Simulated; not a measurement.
# How the lattice of Ir takes up heat

Iridium (Ir), cubic, space group Fm3̄m (No. 225), a = 3.830 Å. The phonons behind the curve were computed with PBEsol by linear response on a 4 × 4 × 4 mesh of wavevectors (a plane-wave cutoff of 420 eV and 20 × 20 × 20 k-points), at the computed lattice constants.

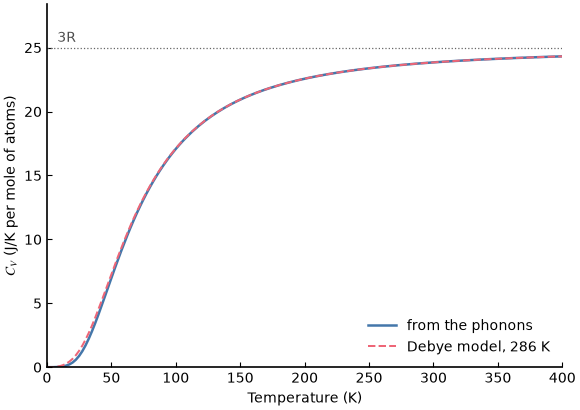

At 300 K the heat capacity is 23.8 J/K per mole of atoms, 96 % of the classical 3R = 24.9. Half of 3R is reached at 72 K and 90 % at 195 K. The highest phonon frequency is 204 cm⁻¹, which corresponds to 293 K: far below that temperature the stiffest modes are hardly excited. The dashed line is a Debye model with 286 K, taken from the second moment of the spectrum. It departs most near 32 K, where it is 0.5 J/K higher than the sum over the computed modes. The calculation is harmonic and at constant volume, so a measured heat capacity at constant pressure lies somewhat higher at high temperature.

The run (DFPT phonons, PBEsol, Ir, 1 atom, k-mesh 20×20×20, cutoff 420 eV, q-mesh 4×4×4) took 75 s on 8 threads of Arm Neoverse V2, shared host.
